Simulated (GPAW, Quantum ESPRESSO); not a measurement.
A computed S K-edge spectrum of one site in a crystal of K, S and Ti, with its zero at a photon energy of about 2456.8 eV (raw 2473.6 eV, less 16.8 eV of added terms; LDA puts this hole about 9 eV below PBE, itself good to a few eV). Method: GPAW, LDA, excited-electron core hole (neutral cell) in a small cell, dipole transitions, broadening that rises with energy.

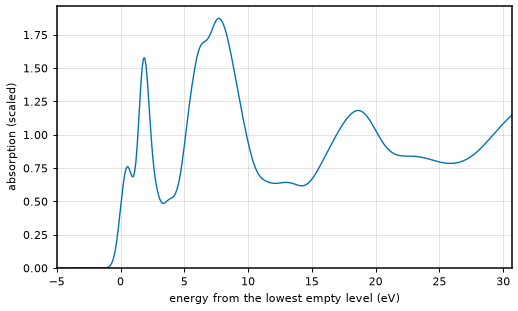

Energy from the lowest empty level; intensity scaled to a mean of 1 over the first 20 eV.

**Question.** Which coordination does this site have?

A K edge sees empty p states; the first features are S p mixed into the empty d states of the Ti neighbours, and the broad ones above probably into the cations' higher empty bands. It is atom 3 of KTiS2 (R-3m), with 3 Ti at 2.52 Å and 3 K at 3.10 Å (distorted octahedral, site symmetry 3m). Its main maxima below 24 eV lie at 0.5 eV (0.76), 1.9 eV (1.58), 7.7 eV (1.87) and 18.6 eV (1.18). A near-edge spectrum doesn't fix the structure by itself; it is matched against candidates. The primitive cell holds an odd number of electrons, so a spin-paired run has to come out metallic; that is right for a metal, but some such compounds are magnetic or distorted insulators. The holes are only 6.3 Å apart, so the shape is probably not converged with cell size; no larger cell was run here. The mesh is coarse (0.29 Å⁻¹ between points), so small maxima may be mesh ripples. The structure is a computed Materials Project entry and may be a hypothetical form.

Measured cost of the runs behind these results (GPAW, LDA, KTiS2, cutoff 500 eV), all on 4 MPI ranks of Arm Neoverse V2, shared host:

| run | atoms | k-mesh | spectrum's k-mesh | empty bands | core hole | wall time |
| --- | --- | --- | --- | --- | --- | --- |
| SCF | 4 | 8×8×8 | – | – | – | 84 s |
| core-level spectrum | 12 | 3×3×3 | 4×4×3 | 169 | XCH | 4.2 min |

[Hosts, paths, dates, database ids (printed as entryN), source tags and the programs' standing remarks are cut or masked in the printed files.]

[Lists of maxima count a maximum above −3 eV only where it reaches 4 % of the highest in the window and stands out from its surroundings by 2 % of it (1.5 % where it reaches 55 %); shoulders and weaker maxima are passed over, and of the rest the first, up to two pre-edge ones and the few strongest are named.]

[This study's Quantum ESPRESSO runs used version 7.5.]
